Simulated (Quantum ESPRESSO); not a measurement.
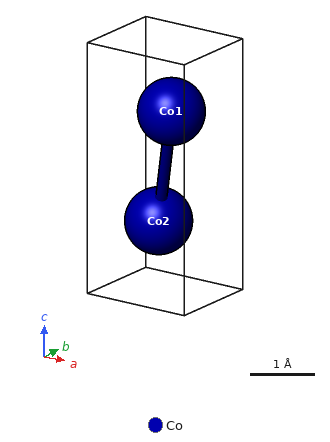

The structure as given in the input (ball-and-stick view of the cell of the calculation, seen slightly off an axis; atoms are numbered from 1 in the order of the input).

**Co: single-point calculation (part 1 of 2)**

The run: single-point calculation of Co (P6₃/mmc, 2 atoms in the cell). Method and program: Kohn-Sham DFT of a periodic cell, PBE with D3(BJ), DFT+U, SPMS 1.0 PBE, spin-polarised (Quantum ESPRESSO 7.5).

The structure derives from a Materials Project entry.

Output:
```
This program is part of the open-source Quantum ESPRESSO suite
     for quantum simulation of materials; please cite
         "P. Giannozzi et al., J. Phys.:Condens. Matter 21 395502 (2009);
         "P. Giannozzi et al., J. Phys.:Condens. Matter 29 465901 (2017);
         "P. Giannozzi et al., J. Chem. Phys. 152 154105 (2020);
          URL
     in publications or presentations arising from this work. More details at

     Message from routine setup:
     using ibrav=0 with symmetry is DISCOURAGED, use correct ibrav instead

     G-vector sticks info
     --------------------
     sticks:   dense  smooth     PW     G-vecs:    dense   smooth      PW
     Sum         421     421    139                11405    11405    2177

     Using Slab Decomposition

     bravais-lattice index     =            0
     lattice parameter (alat)  =       4.6714  a.u.
     unit-cell volume          =     143.6064 (a.u.)^3
     number of atoms/cell      =            2
     number of atomic types    =            2
     number of electrons       =        34.00
     number of Kohn-Sham states=           28
     kinetic-energy cutoff     =      70.0000  Ry
     charge density cutoff     =     280.0000  Ry
     scf convergence threshold =      4.0E-10
     mixing beta               =       0.3000
     number of iterations used =            8  plain     mixing
     Exchange-correlation= PBE
                           (   1   4   3   4   0   0   0)
     Hubbard projectors: atomic
     Hubbard parameters of DFT+U (Dudarev formulation) in eV:
     U(Co1-3d) =  2.0000
     U(Co2-3d) =  2.0000

     Internal variables: lda_plus_u =T, lda_plus_u_kind = 0

     Internal variables: orbital_resolved =F, hub_pot_fix =F, apply_U = F

     celldm(1)=   4.671403  celldm(2)=   0.000000  celldm(3)=   0.000000
     celldm(4)=   0.000000  celldm(5)=   0.000000  celldm(6)=   0.000000

     crystal axes: (cart. coord. in units of alat)
               a(1) = (   1.000000   0.000000   0.000000 )
               a(2) = (  -0.500000   0.866025   0.000000 )
               a(3) = (   0.000000   0.000000   1.626676 )

     reciprocal axes: (cart. coord. in units 2 pi/alat)
               b(1) = (  1.000000  0.577350 -0.000000 )
               b(2) = (  0.000000  1.154701  0.000000 )
               b(3) = (  0.000000 -0.000000  0.614750 )

     PseudoPot. # 1 for Co read from file:
     27_Co_17_1.6_2.2_pbe_n_v1.0.upf
     Pseudo is Norm-conserving + core correction, Zval = 17.0
     Generated using ONCVPSP code by D. R. Hamann
     Using radial grid of 1394 points,  6 beta functions with:
                l(1) =   0
                l(2) =   0
                l(3) =   1
                l(4) =   1
                l(5) =   2
                l(6) =   2

     PseudoPot. # 2 for Co read from file:
     27_Co_17_1.6_2.2_pbe_n_v1.0.upf
     Pseudo is Norm-conserving + core correction, Zval = 17.0
     Generated using ONCVPSP code by D. R. Hamann
     Using radial grid of 1394 points,  6 beta functions with:
                l(1) =   0
                l(2) =   0
                l(3) =   1
                l(4) =   1
                l(5) =   2
                l(6) =   2

     atomic species   valence    mass     pseudopotential
     Co1              17.00    58.93320     Co( 1.00)
     Co2              17.00    58.93320     Co( 1.00)

     Starting magnetic structure
     atomic species   magnetization
     Co1            -0.117
     Co2            -0.138

     12 Sym. Ops. (no inversion) found ( 6 have fractional translation)

   Cartesian axes

     site n.     atom                  positions (alat units)
         1        Co1    tau(   1) = (   0.5000000   0.2886751   1.2200074  )
         2        Co2    tau(   2) = (  -0.0000000   0.5773503   0.4066691  )

     --------------------------------------------
     DFT-D3 Dispersion Correction (3-body terms):
     --------------------------------------------
       Reference C6 values for interpolation:

         atom   Coordination number   C6
         Co1        0.000          1065.56
         Co1        1.715           373.09
         Co1        2.926           296.13
         Co1        7.779           236.57
         Co2        0.000          1065.56
         Co2        1.715           373.09
         Co2        2.926           296.13
         Co2        7.779           236.57

       Values used:

         atom   Coordination number  R0_AB[au]  C6      C8
         Co1        9.616            3.243    236.57  20800.86
         Co2        9.616            3.243    236.57  20800.86

         Molecular C6 ( Ry / a.u.^6 ) =       946.29

     number of k points=    60  Fermi-Dirac smearing, width (Ry)=  0.0037
                       cart. coord. in units 2pi/alat
        k(    1) = (   0.0625000   0.1082532   0.0614750), wk =   0.0125000
        k(    2) = (   0.0625000   0.1082532   0.1844251), wk =   0.0125000
        k(    3) = (   0.0625000   0.1082532  -0.3073752), wk =   0.0062500
        k(    4) = (   0.0625000   0.2525907   0.0614750), wk =   0.0250000
        k(    5) = (   0.0625000   0.2525907   0.1844251), wk =   0.0250000
        k(    6) = (   0.0625000   0.2525907  -0.3073752), wk =   0.0125000
        k(    7) = (   0.0625000   0.3969283   0.0614750), wk =   0.0250000
        k(    8) = (   0.0625000   0.3969283   0.1844251), wk =   0.0250000
        k(    9) = (   0.0625000   0.3969283  -0.3073752), wk =   0.0125000
        k(   10) = (   0.0625000   0.5412659   0.0614750), wk =   0.0250000
        k(   11) = (   0.0625000   0.5412659   0.1844251), wk =   0.0250000
        k(   12) = (   0.0625000   0.5412659  -0.3073752), wk =   0.0125000
        k(   13) = (   0.0625000  -0.4690971   0.0614750), wk =   0.0250000
        k(   14) = (   0.0625000  -0.4690971   0.1844251), wk =   0.0250000
        k(   15) = (   0.0625000  -0.4690971  -0.3073752), wk =   0.0125000
        k(   16) = (   0.0625000  -0.3247595   0.0614750), wk =   0.0250000
        k(   17) = (   0.0625000  -0.3247595   0.1844251), wk =   0.0250000
        k(   18) = (   0.0625000  -0.3247595  -0.3073752), wk =   0.0125000
        k(   19) = (   0.0625000  -0.1804220   0.0614750), wk =   0.0250000
        k(   20) = (   0.0625000  -0.1804220   0.1844251), wk =   0.0250000
        k(   21) = (   0.0625000  -0.1804220  -0.3073752), wk =   0.0125000
        k(   22) = (   0.0625000  -0.0360844   0.0614750), wk =   0.0125000
        k(   23) = (   0.0625000  -0.0360844   0.1844251), wk =   0.0125000
        k(   24) = (   0.0625000  -0.0360844  -0.3073752), wk =   0.0062500
        k(   25) = (   0.1875000   0.3247595   0.0614750), wk =   0.0125000
        k(   26) = (   0.1875000   0.3247595   0.1844251), wk =   0.0125000
        k(   27) = (   0.1875000   0.3247595  -0.3073752), wk =   0.0062500
        k(   28) = (   0.1875000   0.4690971   0.0614750), wk =   0.0250000
        k(   29) = (   0.1875000   0.4690971   0.1844251), wk =   0.0250000
        k(   30) = (   0.1875000   0.4690971  -0.3073752), wk =   0.0125000
        k(   31) = (   0.1875000   0.6134347   0.0614750), wk =   0.0250000
        k(   32) = (   0.1875000   0.6134347   0.1844251), wk =   0.0250000
        k(   33) = (   0.1875000   0.6134347  -0.3073752), wk =   0.0125000
        k(   34) = (   0.1875000  -0.3969283   0.0614750), wk =   0.0250000
        k(   35) = (   0.1875000  -0.3969283   0.1844251), wk =   0.0250000
        k(   36) = (   0.1875000  -0.3969283  -0.3073752), wk =   0.0125000
        k(   37) = (   0.1875000  -0.2525907   0.0614750), wk =   0.0250000
        k(   38) = (   0.1875000  -0.2525907   0.1844251), wk =   0.0250000
        k(   39) = (   0.1875000  -0.2525907  -0.3073752), wk =   0.0125000
        k(   40) = (   0.1875000  -0.1082532   0.0614750), wk =   0.0125000
        k(   41) = (   0.1875000  -0.1082532   0.1844251), wk =   0.0125000
        k(   42) = (   0.1875000  -0.1082532  -0.3073752), wk =   0.0062500
        k(   43) = (   0.3125000   0.5412659   0.0614750), wk =   0.0125000
        k(   44) = (   0.3125000   0.5412659   0.1844251), wk =   0.0125000
        k(   45) = (   0.3125000   0.5412659  -0.3073752), wk =   0.0062500
        k(   46) = (   0.3125000   0.6856034   0.0614750), wk =   0.0250000
        k(   47) = (   0.3125000   0.6856034   0.1844251), wk =   0.0250000
        k(   48) = (   0.3125000   0.6856034  -0.3073752), wk =   0.0125000
        k(   49) = (   0.3125000  -0.3247595   0.0614750), wk =   0.0250000
        k(   50) = (   0.3125000  -0.3247595   0.1844251), wk =   0.0250000
        k(   51) = (   0.3125000  -0.3247595  -0.3073752), wk =   0.0125000
        k(   52) = (   0.3125000  -0.1804220   0.0614750), wk =   0.0125000
        k(   53) = (   0.3125000  -0.1804220   0.1844251), wk =   0.0125000
        k(   54) = (   0.3125000  -0.1804220  -0.3073752), wk =   0.0062500
        k(   55) = (   0.4375000   0.7577722   0.0614750), wk =   0.0125000
        k(   56) = (   0.4375000   0.7577722   0.1844251), wk =   0.0125000
        k(   57) = (   0.4375000   0.7577722  -0.3073752), wk =   0.0062500
        k(   58) = (   0.4375000  -0.2525907   0.0614750), wk =   0.0125000
        k(   59) = (   0.4375000  -0.2525907   0.1844251), wk =   0.0125000
        k(   60) = (   0.4375000  -0.2525907  -0.3073752), wk =   0.0062500

     Dense  grid:    11405 G-vectors     FFT dimensions: (  25,  25,  48)

     Generating pointlists ...
     new r_m :   0.4114 (alat units)  1.9220 (a.u.) for type    1
     new r_m :   0.4114 (alat units)  1.9220 (a.u.) for type    2

     Initial potential from superposition of free atoms

     starting charge      33.9994, renormalised to      34.0000

     STARTING HUBBARD OCCUPATIONS:

     =================== HUBBARD OCCUPATIONS ===================
     ------------------------ ATOM    1 ------------------------
     Tr[ns(  1)] (up, down, total) =   2.00000  5.00000  7.00000
     Atomic magnetic moment for atom   1 =  -3.00000
     SPIN  1
     eigenvalues:
       0.400  0.400  0.400  0.400  0.400
     eigenvectors (columns):
       1.000  0.000  0.000  0.000  0.000
       0.000  1.000  0.000  0.000  0.000
       0.000  0.000  1.000  0.000  0.000
       0.000  0.000  0.000  1.000  0.000
       0.000  0.000  0.000  0.000  1.000
     occupation matrix ns (before diag.):
       0.400  0.000  0.000  0.000  0.000
       0.000  0.400  0.000  0.000  0.000
       0.000  0.000  0.400  0.000  0.000
       0.000  0.000  0.000  0.400  0.000
       0.000  0.000  0.000  0.000  0.400
     SPIN  2
     eigenvalues:
       1.000  1.000  1.000  1.000  1.000
     eigenvectors (columns):
       1.000  0.000  0.000  0.000  0.000
       0.000  1.000  0.000  0.000  0.000
       0.000  0.000  1.000  0.000  0.000
       0.000  0.000  0.000  1.000  0.000
       0.000  0.000  0.000  0.000  1.000
     occupation matrix ns (before diag.):
       1.000  0.000  0.000  0.000  0.000
       0.000  1.000  0.000  0.000  0.000
       0.000  0.000  1.000  0.000  0.000
       0.000  0.000  0.000  1.000  0.000
       0.000  0.000  0.000  0.000  1.000
     ------------------------ ATOM    2 ------------------------
     Tr[ns(  2)] (up, down, total) =   2.00000  5.00000  7.00000
     Atomic magnetic moment for atom   2 =  -3.00000
     SPIN  1
     eigenvalues:
       0.400  0.400  0.400  0.400  0.400
     eigenvectors (columns):
       1.000  0.000  0.000  0.000  0.000
       0.000  1.000  0.000  0.000  0.000
       0.000  0.000  1.000  0.000  0.000
       0.000  0.000  0.000  1.000  0.000
       0.000  0.000  0.000  0.000  1.000
     occupation matrix ns (before diag.):
       0.400  0.000  0.000  0.000  0.000
       0.000  0.400  0.000  0.000  0.000
       0.000  0.000  0.400  0.000  0.000
       0.000  0.000  0.000  0.400  0.000
       0.000  0.000  0.000  0.000  0.400
     SPIN  2
     eigenvalues:
       1.000  1.000  1.000  1.000  1.000
     eigenvectors (columns):
       1.000  0.000  0.000  0.000  0.000
       0.000  1.000  0.000  0.000  0.000
       0.000  0.000  1.000  0.000  0.000
       0.000  0.000  0.000  1.000  0.000
       0.000  0.000  0.000  0.000  1.000
     occupation matrix ns (before diag.):
       1.000  0.000  0.000  0.000  0.000
       0.000  1.000  0.000  0.000  0.000
       0.000  0.000  1.000  0.000  0.000
       0.000  0.000  0.000  1.000  0.000
       0.000  0.000  0.000  0.000  1.000

     Number of occupied Hubbard levels =   14.0000

     Atomic wfc used for Hubbard projectors are NOT orthogonalized

     Starting wfcs are   20 randomized atomic wfcs +    8 random wfcs

     Self-consistent Calculation

     iteration #  1     ecut=    70.00 Ry     beta= 0.30
     Davidson diagonalization with overlap
     ethr =  1.00E-02,  avg # of iterations =  4.2

     =================== HUBBARD OCCUPATIONS ===================
     ------------------------ ATOM    1 ------------------------
     Tr[ns(  1)] (up, down, total) =   3.29100  4.86716  8.15816
     Atomic magnetic moment for atom   1 =  -1.57616
     SPIN  1
     eigenvalues:
       0.654  0.654  0.657  0.657  0.668
     eigenvectors (columns):
       0.000 -0.000 -0.000  0.000  1.000
      -0.000 -0.000  0.956 -0.292  0.000
       0.000 -0.000 -0.292 -0.956  0.000
      -0.860 -0.511 -0.000 -0.000  0.000
      -0.511  0.860 -0.000 -0.000  0.000
     occupation matrix ns (before diag.):
       0.668  0.000  0.000  0.000  0.000
       0.000  0.657  0.000 -0.000 -0.000
       0.000  0.000  0.657  0.000  0.000
       0.000 -0.000  0.000  0.654 -0.000
       0.000 -0.000  0.000 -0.000  0.654
     SPIN  2
     eigenvalues:
       0.970  0.973  0.973  0.976  0.976
     eigenvectors (columns):
       1.000 -0.000  0.000  0.000 -0.000
      -0.000 -0.000 -0.000  0.956 -0.292
      -0.000  0.000 -0.000 -0.292 -0.956
      -0.000 -0.895 -0.447 -0.000 -0.000
      -0.000 -0.447  0.895 -0.000 -0.000
     occupation matrix ns (before diag.):
       0.970  0.000  0.000  0.000  0.000
       0.000  0.976  0.000 -0.000 -0.000
       0.000  0.000  0.976  0.000  0.000
       0.000 -0.000  0.000  0.973 -0.000
       0.000 -0.000  0.000 -0.000  0.973
     ------------------------ ATOM    2 ------------------------
     Tr[ns(  2)] (up, down, total) =   3.10389  4.87710  7.98099
     Atomic magnetic moment for atom   2 =  -1.77321
     SPIN  1
     eigenvalues:
       0.603  0.603  0.630  0.630  0.638
     eigenvectors (columns):
       0.000 -0.000 -0.000 -0.000  1.000
      -0.956  0.292 -0.000  0.000  0.000
       0.292  0.956  0.000  0.000  0.000
      -0.000 -0.000  0.856 -0.517  0.000
      -0.000 -0.000  0.517  0.856  0.000
     occupation matrix ns (before diag.):
       0.638  0.000  0.000  0.000  0.000
       0.000  0.603  0.000 -0.000 -0.000
       0.000  0.000  0.603  0.000  0.000
       0.000 -0.000  0.000  0.630 -0.000
       0.000 -0.000  0.000 -0.000  0.630
     SPIN  2
     eigenvalues:
       0.972  0.975  0.975  0.977  0.977
     eigenvectors (columns):
       1.000 -0.000  0.000  0.000 -0.000
      -0.000 -0.000 -0.000  0.956 -0.292
      -0.000  0.000 -0.000 -0.292 -0.956
      -0.000 -0.895 -0.447 -0.000 -0.000
      -0.000 -0.447  0.895 -0.000 -0.000
     occupation matrix ns (before diag.):
       0.972  0.000  0.000  0.000  0.000
       0.000  0.977  0.000 -0.000 -0.000
       0.000  0.000  0.977  0.000  0.000
       0.000 -0.000  0.000  0.975 -0.000
       0.000 -0.000  0.000 -0.000  0.975

     Number of occupied Hubbard levels =   16.1391

     Threshold (ethr) on eigenvalues was too large:
     Diagonalizing with lowered threshold

     Davidson diagonalization with overlap
     ethr =  1.26E-04,  avg # of iterations =  2.2

     total energy              =    -566.40429503 Ry
     estimated scf accuracy    <       0.04322068 Ry

     total magnetization       =    -3.62 Bohr mag/cell
     absolute magnetization    =     3.75 Bohr mag/cell

     iteration #  2     ecut=    70.00 Ry     beta= 0.30
     Davidson diagonalization with overlap
     ethr =  1.27E-04,  avg # of iterations =  1.0

     total energy              =    -566.40297980 Ry
     estimated scf accuracy    <       0.16241158 Ry

     total magnetization       =    -3.32 Bohr mag/cell
     absolute magnetization    =     3.49 Bohr mag/cell

     iteration #  3     ecut=    70.00 Ry     beta= 0.30
     RMM-DIIS diagonalization
     ethr =  1.27E-04,  avg # of iterations =  2.5

     total energy              =    -566.41791310 Ry
     estimated scf accuracy    <       0.02537328 Ry

     total magnetization       =    -3.35 Bohr mag/cell
     absolute magnetization    =     3.53 Bohr mag/cell

     iteration #  4     ecut=    70.00 Ry     beta= 0.30
     RMM-DIIS diagonalization
     ethr =  7.46E-05,  avg # of iterations =  2.5

     total energy              =    -566.42330095 Ry
     estimated scf accuracy    <       0.00808683 Ry

     total magnetization       =    -3.30 Bohr mag/cell
     absolute magnetization    =     3.55 Bohr mag/cell

     iteration #  5     ecut=    70.00 Ry     beta= 0.30
     Davidson diagonalization with overlap
     ethr =  2.38E-05,  avg # of iterations =  1.2

     total energy              =    -566.42424118 Ry
     estimated scf accuracy    <       0.00065463 Ry

     total magnetization       =    -3.24 Bohr mag/cell
     absolute magnetization    =     3.60 Bohr mag/cell

     iteration #  6     ecut=    70.00 Ry     beta= 0.30
     RMM-DIIS diagonalization
     ethr =  1.93E-06,  avg # of iterations =  2.5

     total energy              =    -566.42434659 Ry
     estimated scf accuracy    <       0.00015014 Ry

     total magnetization       =    -3.23 Bohr mag/cell
     absolute magnetization    =     3.61 Bohr mag/cell

     iteration #  7     ecut=    70.00 Ry     beta= 0.30
     RMM-DIIS diagonalization
     ethr =  4.42E-07,  avg # of iterations =  2.5
```

The PBE+D3(BJ)+U single point behind this (2 atoms in its input) took 58 s of wall time on one thread of Intel Xeon Platinum 8581C (Emerald Rapids). The host was shared with other jobs, which can slow a run.
